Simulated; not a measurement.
# Magnetic order in a calculation of MnAu₄

MnAu₄ (space group I4/m, No. 87). Collinear spins, PBE. Red arrows stand for moments up, blue ones for moments down; the arrows' direction in space is only a way to draw them. Other atoms are drawn small. Thin lines mark a cell that repeats in the calculation.

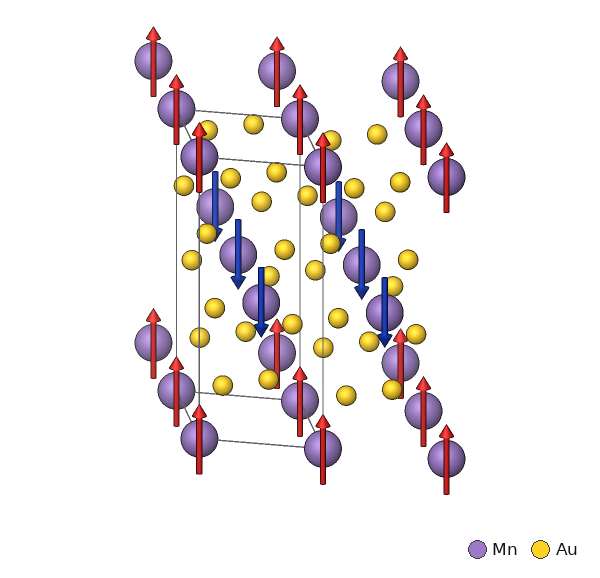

The Mn atoms carry 4.06 μB each, as the program attributes them to the atoms. Counted once each, as many moments point up as down, so the order is antiferromagnetic; the picture shows some atoms more than once. Seen from any one Mn atom, both Mn at 4.00 Å are parallel; of the 8 Mn at 5.03 Å, 4 are parallel and 4 antiparallel; all four Mn at 6.53 Å are antiparallel. One run doesn't tell whether another order has a lower energy.

Measured cost: 55 s on 4 threads of Arm Neoverse V1, shared host (SCF, PBE, spin-polarised, MnAu4, 10 atoms, k-mesh 10×10×5, cutoff 420 eV).
